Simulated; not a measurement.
# How LiBr (Fm-3m) expands on warming

How much does LiBr expand with temperature?

What experiment has found for this phase:
- volume expansion coefficient 149.4 1e-6/K and heat capacity C_P per formula unit 48.9 J/mol/K near room temperature (given in “High-Throughput Prediction of Finite-Temperature Properties using the Quasi-Harmonic Approximation”, 2016, arXiv:1603.06924)
- volume expansion coefficient 146.7 1e-6/K near room temperature (given in “Descriptors for thermal expansion in solids”, 2017, arXiv:1701.03966)

Calculated with an electronic-structure code; DFT PBE, scalar-relativistic, plane waves, PAW, in the first sound run; inputs show where later runs differ.

## Step 1: The starting structure

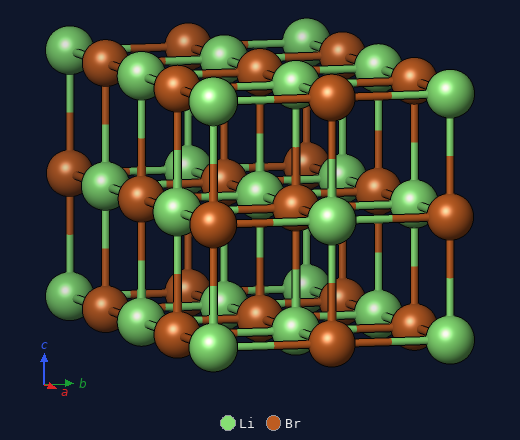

The starting structure, seen slightly off an axis (lithium green, bromine orange). 2×1×1 cells are drawn. This picture shows the conventional cell, with its axes. Some periodic images of atoms are drawn too.

## Step 2: A first coarse run

Before spending time, one coarse run tells the gap and the pressure of the starting cell.

input.yaml reads:

```yaml
crystal:
  lattice:
    - [0.0, 2.75065, 2.75065]
    - [2.75065, 0.0, 2.75065]
    - [2.75065, 2.75065, 0.0]
  atoms:
    - { symbol: Li, position: [0.0, 0.0, 0.0] }
    - { symbol: Br, position: [0.5, 0.5, 0.5] }
kpoints:
  mp_grid: { grid: [6, 6, 6] }
hamiltonian:
  xc: pbe
scf:
  occupations: { method: gaussian, width: 0.1 }
output:
  forces: true
  stress: true
  eigenvalues: true
```

Run with:

```
$ dft run input.yaml --threads 4 --pin off --max-ram 16384MiB --backend cpu --events-out ev --progress --plain --runs-dir out
```

Numbers of over 12 decimals in the logs are rounded to 6 here.

The log of the run:

```text
Engine: dft, x86_64-unknown-linux-gnu
Pseudopotentials: kind: paw
Pseudopotential: Li, paw, valence charge 3, recommended cutoff 420 eV (normal), Li.paw
Pseudopotential: Br, paw, valence charge 7, recommended cutoff 420 eV (normal), Br.paw
Functional definition: PBE
  parameter kappa = 0.804
  parameter beta = 0.066725
  exchange = pbe_x(kappa = kappa, mu = beta*pi^2/3)
  correlation = pbe_c(beta = beta)
Crystal: 2 atoms, lattice volume = 41.623 Å³
Basis set: ecut = 420 eV, 869 PW (Γ), exchange–correlation on 54×54×54 points (8 copies of the dense FFT grid, shifted against one another)
Bands: 9, of which v1, the nominal top of the filled ones, is band 5 counted from 1 (4 counted from 0)
Symmetry: 48 space group operations
Space group: Fm-3m (ITA 225), of the structure as read, at distance tolerance 3.5e-5 Å
k-points: 16 of 216
Non-local potential: Li, projectors of the file, l = 0: 3, l = 1: 2, l = 2: 1
Non-local potential: Br, projectors of the file, l = 0: 2, l = 1: 2, l = 2: 2
PAW form: soft (Blöchl's): semilocal exchange-correlation on the pseudo side does not see the compensation charge
PAW one-centre angular grid: Li, 110 points (default); XC on 64 Gauss nodes
PAW one-centre angular grid: Br, 110 points (default); XC on 64 Gauss nodes
Initial density: superposition of atomic densities (neutral atoms: chi_scale 0, normalization atom), corrected by the library's trained network
Initial wavefunctions: pseudopotential atomic-orbital guess
Functional: x = pbe(κ = 0.804, μ = 0.219515), c = pbe(β = 0.066725)
SCF iter   1: F=—  HF=-2990.959006 eV  |F-HF|=—  |Δ(HF+E_count)|=         —  Δρ=4.08e-4  dr2=1.16e-4  ethr=1.77e-3  ⟨swp⟩=6.9  Hψ=1050  notcnv=0
preconditioner: auto → none  [insulator: Δε(μ)=4.935 eV  Ē_g=12.920 eV  σ=0.100 eV  W_gap=1.00  n_scr=8 (ndim 8)  ℏωp=16.3 eV  f_vac=0.000  D(μ)=0.00/eV (n_scr^D=0)  ε∞_Penn≈2.6]
SCF iter   2: F=—  HF=-2990.959029 eV  |F-HF|=—  |Δ(HF+E_count)|=   2.29e-5  Δρ=1.21e-4  dr2=6.40e-6  ethr=1.16e-6  ⟨swp⟩=2.7  Hψ=357  notcnv=0
SCF iter   3: F=—  HF=-2990.959036 eV  |F-HF|=—  |Δ(HF+E_count)|=   7.58e-6  Δρ=4.09e-5  dr2=2.89e-7  ethr=6.40e-8  ⟨swp⟩=2.3  Hψ=216  notcnv=0
iter 4 did not close the SCF: its close was put off for the readings that it lacked (scf_convergence_deferred on its scf_iter line)
SCF iter   4: F=-2990.959037 eV  HF=-2990.959037 eV  |F-HF|=3.39e-8  |Δ(HF+E_count)|=   2.65e-7  Δρ=8.67e-6  dr2=5.19e-8  ethr=2.89e-9  ⟨swp⟩=2.0  Hψ=224  notcnv=0
iter 5 did not close the SCF: its close was put off for the readings that it lacked (scf_convergence_deferred on its scf_iter line)
SCF iter   5: F=-2990.959037 eV  HF=-2990.959037 eV  |F-HF|=4.55e-10  |Δ(HF+E_count)|=   1.48e-8  Δρ=1.12e-6  dr2=2.72e-10  ethr=5.19e-10  ⟨swp⟩=2.1  Hψ=199  notcnv=0
SCF iter   6: F=-2990.959037 eV  HF=-2990.959037 eV  |F-HF|=9.09e-13  |Δ(HF+E_count)|=  4.64e-10  Δρ=6.18e-8  dr2=8.17e-13  ethr=2.72e-12  ⟨swp⟩=1.2  Hψ=426  notcnv=0
SCF 1 converged in 6 iterations: F = -2990.959037 eV  dr2 = 8.17e-13
  greatest PAW one-centre occupation: 1.000 electrons in one spin orbital (limit 2), on the Li atom at site 0 (counted from 0), in its partial waves of l = 0
SCF converged after 6 iterations
Free energy (F): -2990.959037 eV
Harris-Foulkes:  -2990.959037 eV  (|F-HF|=9.09e-13)
Internal energy: -2990.959037 eV  (E = F + TS)
E sigma→0 (E₀):  -2990.959037 eV
Fermi energy:    4.510066 eV
--- Per-component energies (eV) ---
  E_band       = -102.158990
  E_kinetic    = 155.623514
  E_local      = -312.160309  (includes V_loc(G=0)·N_el)
  E_nonlocal   = 37.109676
  E_hartree    = 79.960889
  E_xc         = -275.942312
  E_vxc        = -118.312262  (∫ρ·V_xc dr)
  E_paw        = -2267.625393  (= ΣΔE_a)
  E_vpaw       = -24.341398  (= ΣTr[D̂ρ^β])
  E_aug_tail   = 0.000004  (compensation charges beyond the density's cutoff)
  E_ewald      = -407.925104
  E_smearing   = -0.000000  (= −TS)
  E_closure    = 0.000000  (closes the sum)
  Σ components = -2990.959037   (vs F -2990.959037, Δ=0.00e0)
--- Forces (eV/Å), atoms counted from 1 ---
  atom   1  Li    -0.00000000     0.00000000    -0.00000000
  atom   2  Br     0.00000000    -0.00000000     0.00000000
  max |Σ_I F_I| component: 1.27e-30 eV/Å
--- Stress (GPa, compression-positive) ---
        0.143056       0.000000      -0.000000
        0.000000       0.143056      -0.000000
        0.000000      -0.000000       0.143056
  P = ⅓ Tr σ = 0.1431 GPa (1.431 kbar)
--- Band table (eV; the first three rows and the last of 16) ---
  k-point 0: bands = ["-42.3474", "-11.3918", "2.0401", "2.0401", "2.0401", "6.9778", "12.5534", "12.5534", "12.5534"]
  k-point 1: bands = ["-42.3471", "-11.2827", "1.1023", "1.9689", "1.9689", "7.7583", "11.6164", "12.0069", "12.0069"]
  k-point 2: bands = ["-42.3466", "-11.0481", "-0.2668", "1.8385", "1.8385", "7.9090", "10.6427", "10.6427", "12.5618"]
  k-point 15: bands = ["-42.3460", "-10.7344", "-0.4892", "0.3570", "0.9022", "9.1889", "10.3585", "11.8255", "12.5863"]
```

Wall time 0.23 s (4 threads of Intel Xeon Platinum 8375C at 2.90GHz (Ice Lake), shared host); peak memory 0.33 GiB.

This step gave:

| Item | Value |
| --- | --- |
| pressure | 0.1431 GPa |
| gap on the k-mesh | 4.938 eV |
| volume per atom | 20.81 Å³ |

The start is under 0.14 GPa at this level and looks like an insulator or semiconductor on this mesh.

## Step 3: Finding the static equilibrium

Phonons are second derivatives about a minimum, so cell and atoms are relaxed first, inside the symmetry of the start.

input.yaml, the sections that differ from step 2:

```yaml
kpoints:
  mp_grid: { grid: [8, 8, 8] }
scf:
  occupations: { method: gaussian, width: 0.02 }
output:
  forces: true
  stress: true
  eigenvalues: true
  write_density: true
  write_potential: true
  elf: true
  volumetric_format: npy
relax:
  adjacent_minimum: "off"
  f_tol: 0.005
  max_steps: 80
  cell: { stress_tol: 0.05 }
# crystal, hamiltonian: as in step 2
```

The log of the run:

```text
[...]
Crystal: 2 atoms, lattice volume = 41.623 Å³
Basis set: ecut = 420 eV, 869 PW (Γ), exchange–correlation on 54×54×54 points (8 copies of the dense FFT grid, shifted against one another)
Bands: 9, of which v1, the nominal top of the filled ones, is band 5 counted from 1 (4 counted from 0)
Symmetry: 48 space group operations
[...]
k-points: 29 of 512
[...]
SCF iter   1: F=—  HF=-2990.959296 eV  |F-HF|=—  |Δ(HF+E_count)|=         —  Δρ=3.07e-4  dr2=5.87e-5  ethr=1.77e-3  ⟨swp⟩=7.5  Hψ=1998  notcnv=0
[...]
SCF iter   6: F=-2990.959342 eV  HF=-2990.959342 eV  |F-HF|=1.52e-8  |Δ(HF+E_count)|=   3.40e-7  Δρ=5.58e-6  dr2=2.13e-8  ethr=1.00e-9  ⟨swp⟩=7.2  Hψ=1535  notcnv=0
SCF 1 converged in 6 iterations: F = -2990.959342 eV  dr2 = 2.13e-8
[...]
relax step   1: F+E_penalty+E_count = -2990.95934239 eV  Δ(F+E_penalty+E_count) = +0.000e0 eV  max|allowed force component| = 3.093e-29 eV/Å  Δτ_max = 0.0000 Å  P = +0.137 GPa  Ω = 41.623 Å³  (6 SCF iters, dr2 threshold 1.00e-7 eV, accepted)
Crystal: 2 atoms, lattice volume = 41.839 Å³
[...]
iter 1 solved again at ethr=7.04e-8 eV; its pass at ethr=3.10e-3 eV (dr2=7.04e-6 eV) is discarded
[...]
SCF iter   4: F=-2990.959426 eV  HF=-2990.959426 eV  |F-HF|=8.88e-10  |Δ(HF+E_count)|=   2.17e-9  Δρ=1.58e-6  dr2=8.76e-10  ethr=4.70e-10  ⟨swp⟩=8.8  Hψ=1553  notcnv=0
SCF 2 converged in 4 iterations: F = -2990.959426 eV  dr2 = 8.76e-10
relax step   2: F+E_penalty+E_count = -2990.95942583 eV  Δ(F+E_penalty+E_count) = -8.343e-5 eV  max|allowed force component| = 2.258e-29 eV/Å  Δτ_max = 0.0000 Å  P = +0.003 GPa  Ω = 41.839 Å³  energy of the carried Pulay correction = -1.041e-5 eV  (4 SCF iters, dr2 threshold 4.70e-8 eV, accepted)
[...]
SCF iter   1: F=—  HF=-2990.959410 eV  |F-HF|=—  |Δ(HF+E_count)|=         —  Δρ=3.67e-5  dr2=1.65e-8  ethr=2.90e-5  ⟨swp⟩=2.1  Hψ=2503  notcnv=0
eigensolver tolerance schedule: the retry pair's looser diagonalisation over-reported the residual by 176076.93 of it (diagonalisation noise at an unbounded share of the residual, at the tolerance the schedule requests for it); recorded, not acted on — ethr = c·dr2/N_el stays at c = 1.0e-1
[...]
SCF iter   2: F=—  HF=-2990.959435 eV  |F-HF|=—  |Δ(HF+E_count)|=   2.49e-5  Δρ=1.83e-5  dr2=4.74e-9  ethr=1.65e-10  ⟨swp⟩=4.0  Hψ=638  notcnv=0
[...]
SCF iter   4: F=-2990.959438 eV  HF=-2990.959438 eV  |F-HF|=4.55e-12  |Δ(HF+E_count)|=   5.95e-7  Δρ=1.63e-7  dr2=1.86e-11  ethr=1.00e-12  ⟨swp⟩=5.9  Hψ=1649  notcnv=0
SCF 3 converged in 4 iterations: F = -2990.959438 eV  dr2 = 1.86e-11
relax step   3: F+E_penalty+E_count = -2990.95943763 eV  Δ(F+E_penalty+E_count) = -1.181e-5 eV  max|allowed force component| = 1.719e-29 eV/Å  Δτ_max = 0.0000 Å  P = +0.002 GPa  Ω = 41.839 Å³  stress off target by 2.20e-3 GPa  SCF on the basis re-selected at this cell (its energy is not comparable with the rows above)  (4 SCF iters)
basis re-selected at this cell: Δ(F+E_penalty+E_count) = -1.181e-5 eV, ΔP = -0.000 GPa vs the last step (what re-selecting the basis moved, of the pressure what is left beyond the Pulay correction that the steps carried, after the strain that the cell walked since its last selection, with what the two solves' SCF thresholds leave and, on support functions, any second-order correction that the steps lacked; it is no m [...]
SCF converged after 4 iterations
Free energy (F): -2990.959438 eV
[...]
Internal energy: -2990.959438 eV  (E = F + TS)
E sigma→0 (E₀):  -2990.959438 eV
Fermi energy:    4.452565 eV
[...]
--- Stress (GPa, compression-positive) ---
        0.002202      -0.000000      -0.000000
       -0.000000       0.002202      -0.000000
       -0.000000      -0.000000       0.002202
  P = ⅓ Tr σ = 0.0022 GPa (0.022 kbar)
--- Band table (eV; the first three rows and the last of 29) ---
[...]
--- Relaxed structure (2 steps of the walk, 2 accepted, 1 SCFs on fresh bases) ---
  F+E_penalty+E_count = -2990.95943763 eV   max|allowed force component| = 1.719e-29 eV/Å   (the final SCF, on the basis selected at the relaxed cell)
  cell:  # Å, volume = 41.8394 Å³
    - [0, 2.755404, 2.755404]
    - [2.755404, 0, 2.755404]
    - [2.755404, 2.755404, 0]
  atoms:
    - { symbol: Li, position: [0, 0, 0] }
    - { symbol: Br, position: [0.500000, 0.500000, 0.500000] }
```

Elapsed: 0.8 s, on 4 threads; peak memory 0.38 GiB; 2.4 s of CPU time.

Step by step:

| step | energy less that of the first step (eV) | largest force component (eV/Å) | pressure (GPa) | volume (Å³) |
| --- | --- | --- | --- | --- |
| 1 | 0.0000 | 0.0000 | 0.14 | 41.62 |
| 2 | -0.0001 | 0.0000 | 0.00 | 41.84 |
| 3* | -0.0001 | 0.0000 | 0.00 | 41.84 |

Relaxation steps marked * repeat the geometry before them on a plane-wave basis chosen anew for their cell, so energy and pressure can jump there.

Forces are held to the 48 operations that the run works with; a distortion that breaks them can't arise in this run.

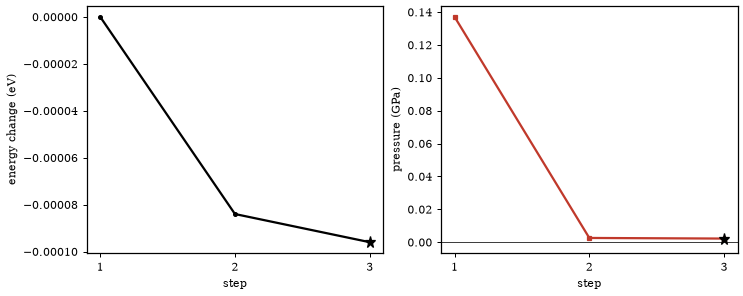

Energy and pressure along the relaxation. Stars mark steps on a basis chosen anew.

| conventional cell, symmetrised | before | after | change |
| --- | --- | --- | --- |
| a (Å) | 5.501 | 5.511 | +0.2 % |
| b (Å) | 5.501 | 5.511 | +0.2 % |
| c (Å) | 5.501 | 5.511 | +0.2 % |
| volume (Å³/atom) | 20.81 | 20.92 | +0.5 % |

Final coordinates:

```cif
data_structure
_symmetry_space_group_name_H-M 'P 1'
_symmetry_Int_Tables_number 1
_cell_length_a 3.8967
_cell_length_b 3.8967
_cell_length_c 3.8967
_cell_angle_alpha 60.000
_cell_angle_beta 60.000
_cell_angle_gamma 60.000
_cell_volume 41.84
loop_
_atom_site_label
_atom_site_type_symbol
_atom_site_fract_x
_atom_site_fract_y
_atom_site_fract_z
_atom_site_occupancy
Li1 Li 0.00000 0.00000 0.00000 1
Br2 Br 0.50000 0.50000 0.50000 1
```

Numbers from this step:

* pressure: 0.002202 GPa
* gap on the k-mesh: 4.915 eV
* volume per atom: 20.92 Å³

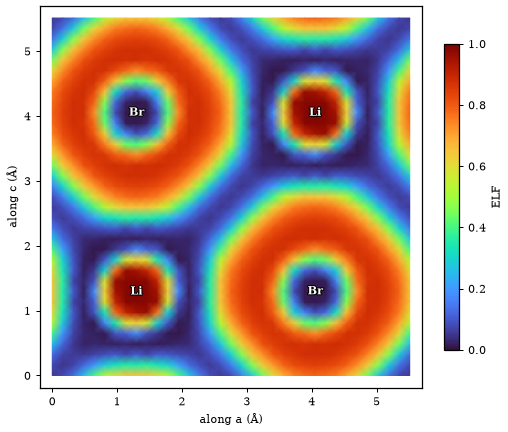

ELF in the ac plane of the conventional cell at fractional y = 0.000, with atoms of Li and Br within 0.2 Å of it. It is the smooth field of the valence electrons, not physical close to the nuclei. The map starts off the cell's origin, so that atoms lie inside it.

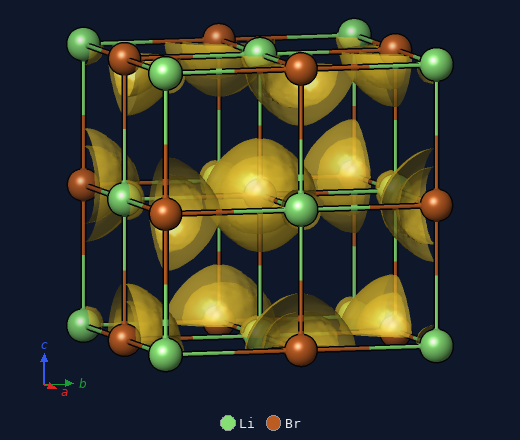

Surface of ELF = 0.85.

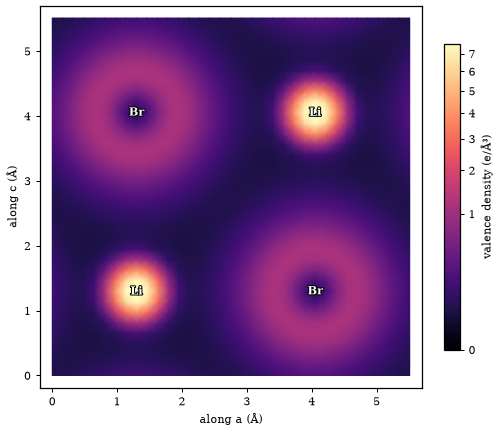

Valence density in the ac plane of the conventional cell at fractional y = 0.000, with atoms of Li and Br within 0.2 Å of it. It is the smooth field of the valence electrons, not physical close to the nuclei. The map starts off the cell's origin, so that atoms lie inside it. The colour scale is stretched toward low values.

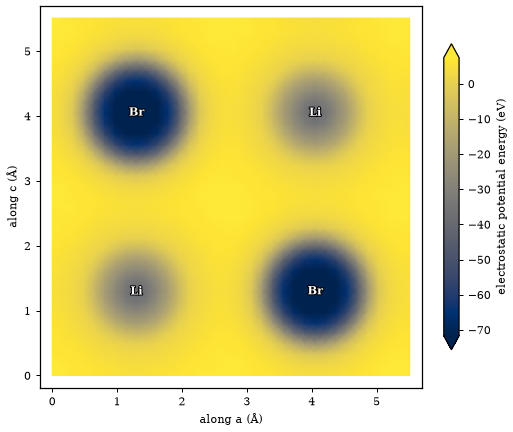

Electrostatic potential energy in the ac plane of the conventional cell at fractional y = 0.000, with atoms of Li and Br within 0.2 Å of it. With pseudopotentials it is smooth inside the atoms' cores, unlike the true potential. The map starts off the cell's origin, so that atoms lie inside it.

## Step 4: Tight relaxation

The relaxation is repeated with tighter thresholds on force and stress, since phonons are sensitive to what is left; a change of mesh or smearing in the input moves the cell too.

input.yaml reads:

```yaml
crystal:
  lattice:
    - [0.0, 2.7554039701, 2.7554039701]
    - [2.7554039701, 0.0, 2.7554039701]
    - [2.7554039701, 2.7554039701, 0.0]
  atoms:
    - { symbol: Li, position: [0.0, 0.0, 0.0] }
    - { symbol: Br, position: [0.5, 0.5, 0.5] }
kpoints:
  mp_grid: { grid: [8, 8, 8] }
hamiltonian:
  xc: pbe
scf:
  occupations: { method: fixed }
output:
  forces: true
  stress: true
  eigenvalues: true
relax:
  adjacent_minimum: "off"
  f_tol: 0.001
  max_steps: 60
  cell: { stress_tol: 0.01 }
```

The log of the run:

```text
[...]
Crystal: 2 atoms, lattice volume = 41.839 Å³
Basis set: ecut = 420 eV, 869 PW (Γ), exchange–correlation on 54×54×54 points (8 copies of the dense FFT grid, shifted against one another)
Bands: 9, of which v1, the nominal top of the filled ones, is band 5 counted from 1 (4 counted from 0)
Symmetry: 48 space group operations
[...]
k-points: 29 of 512
[...]
P = ⅓ Tr σ = 0.0022 GPa (0.022 kbar)
--- Band table (eV; the first three rows and the last of 29) ---
[...]
--- Relaxed structure (1 steps of the walk, 1 accepted, 1 SCFs on fresh bases) ---
[...]
cell:  # Å, volume = 41.8394 Å³
    - [0.0, 2.7554039701, 2.7554039701]
    - [2.7554039701, 0.0, 2.7554039701]
    - [2.7554039701, 2.7554039701, 0.0]
  atoms:
    - { symbol: Li, position: [0.0, 0.0, 0.0] }
    - { symbol: Br, position: [0.5, 0.5, 0.5] }
[key lines of the parts left out:]
SCF converged after 8 iterations
Free energy (F): -2990.959438 eV
Fermi energy:    1.994796 eV
```

Elapsed: 0.58 s, on 4 threads; peak memory 0.36 GiB; 1.7 s of CPU time.

Little changed from the start: no atom moved by 0.005 Å and no cell edge by 0.1 %.

Numbers from this step:

```
pressure : 0.002198 GPa
```

The residual pressure is 0.0022 GPa, small enough for phonons.

(Continued in part 2 of 3.)

[Logs are printed without paths, hosts, clocks, repeated set-up lines and the standing remarks that a program may print on its own settings, such as how far it seeks lower states.]

[Hosts, paths, dates, database ids (printed as entryN), source tags and the programs' standing remarks are cut or masked in the printed files.]

[A step with changed settings may run another functional than the one named; its input shows which.]
